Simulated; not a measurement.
# Absorption coefficient of selenium

Selenium (Se), trigonal, space group P3₁21 (No. 152), a = 4.366 Å and c = 4.954 Å. The run used PBEsol, from independent transitions between the bands, on a mesh of 9 × 9 × 7 k-points with the bands interpolated in between, with Gaussian lines of 0.17 eV full width. The curve follows from the dielectric function for the field along the optic axis.

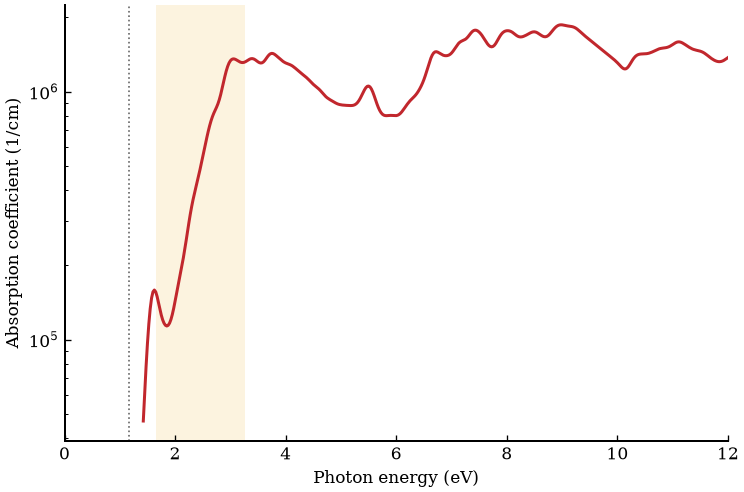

The dotted line marks the smallest vertical gap, 1.16 eV. The absorption curve is drawn from 1.4 eV on, since nearer the gap the width of the lines shapes it. At 2.5 eV the coefficient is 550000 per cm, so the intensity falls to 1/e within 18.3 nm. Visible light is shaded.

Local fields are left out. The gap of PBEsol is as a rule too small: direct transitions that show just above it here may need more energy in the real crystal.

Unless a measurement is named, the values are calculated.

Cost of the run (SCF, optical response and bands, PBEsol, Se, 3 atoms, k-mesh 6×6×5, cutoff 420 eV, dense mesh 9×9×7): 40 s of wall time on 4 threads of Arm Neoverse V2, shared host.
